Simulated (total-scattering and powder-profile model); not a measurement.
# NaVPO₅ on a powder diffractometer, simulated

NaVPO₅ in the monoclinic space group P2₁/c; a = 6.524 Å, b = 8.455 Å, c = 7.119 Å and β = 115.3°. The scan is simulated, not measured: kinematic lines for Cu Kα₁ and Kα₂ radiation, an instrument's peak width, crystallites of 25 nm, a background and counting noise; each point is the mean of two steps.

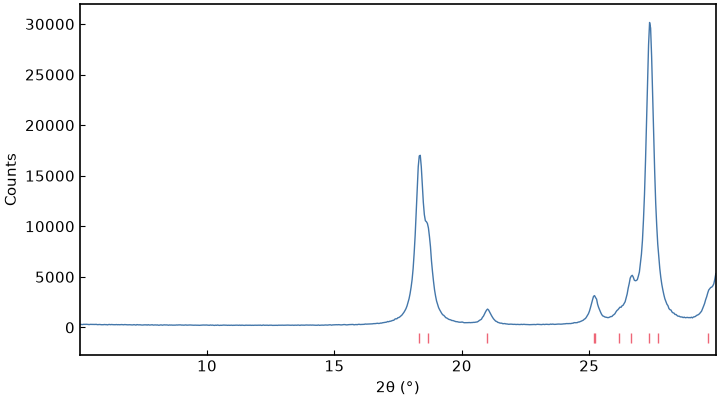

The ticks mark the lines that reach 0.4 % of the strongest. Of the seven that reach 3 % of the strongest, five form maxima of their own and two merge with neighbours. The highest peak, at 27.38°, is (112̄) with d = 3.257 Å. Kα₂ sets a second peak of half the height beside each line, 0.07° higher for (112̄) at 27.4°, where a line is 0.35° wide, so that the two merge.
